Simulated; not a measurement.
# PbO: electron bands

A single layer of PbO with a rectangular cell, 2.7 Å from its lowest to its highest nuclei, a = 3.754 Å and b = 3.582 Å in the plane. These bands were taken from a PBE calculation by the program (a plane-wave cutoff of 420 eV and 7 × 8 × 1 k-points). Dots are the computed points. Zero is the top of the valence band.

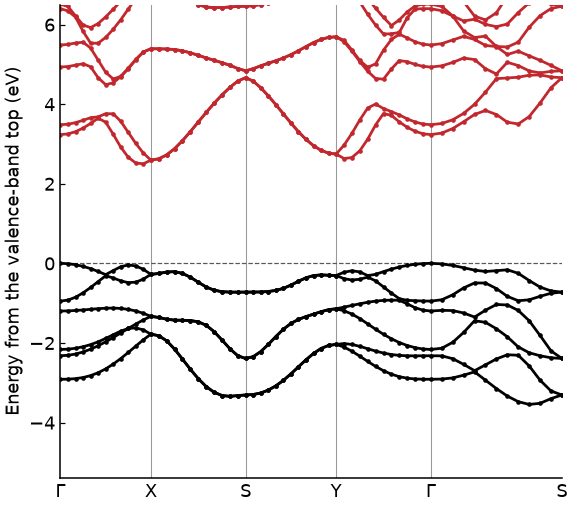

On the lines shown, the highest filled state is at Γ, the lowest empty one between X and Γ (about 8 % of the way from X). That makes an indirect gap of 2.50 eV. Vertical transitions start at 2.58 eV, between X and Γ (about 17 % of the way from X). The top valence bands (6 of them) reach down to −3.5 eV. Gaps from PBE tend to fall short of measured ones, often by a third or more. Spin–orbit coupling is left out.

| point | highest filled (eV) | lowest empty (eV) | difference (eV) |
| --- | --- | --- | --- |
| Γ | 0.00 | 3.23 | 3.23 |
| X | −0.28 | 2.59 | 2.87 |
| S | −0.72 | 4.66 | 5.39 |
| Y | −0.31 | 2.75 | 3.05 |

Run time: 5.5 s on 4 threads of AMD EPYC 7R43 (Zen 3), shared host (SCF and bands, PBE, PbO, 4 atoms, k-mesh 7×8×1, cutoff 420 eV).
